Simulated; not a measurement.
# Heat capacity of Li₃BrO from its phonons

Li₃BrO, cubic, space group Pm3̄m (No. 221), with a = 3.936 Å. The phonons behind the curve were computed with PBEsol by linear response on a 4 × 4 × 4 mesh of wavevectors (a plane-wave cutoff of 420 eV and 8 × 8 × 8 k-points), at the computed lattice constants.

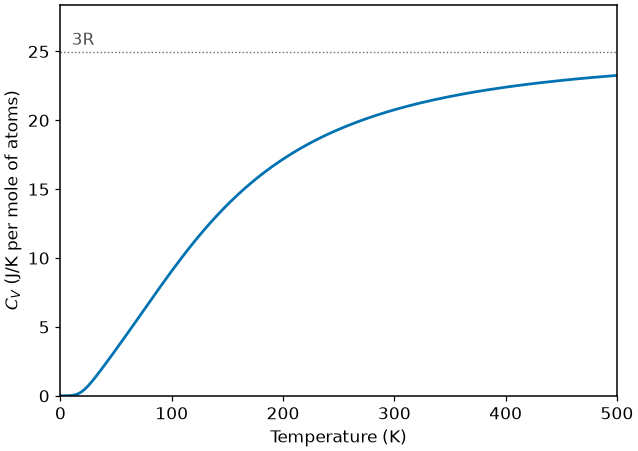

At 300 K the heat capacity is 20.8 J/K per mole of atoms, 83 % of the classical 3R = 24.9. Half of 3R is reached at 134 K and 90 % at 404 K. The highest phonon frequency is 580 cm⁻¹, which corresponds to 835 K: far below that temperature the stiffest modes are hardly excited. All of this is harmonic, at constant volume.

The run (DFPT phonons, PBEsol, Li3BrO, 5 atoms, k-mesh 8×8×8, cutoff 420 eV, q-mesh 4×4×4) took 5.7 min on 4 threads of Arm Neoverse V1, shared host.
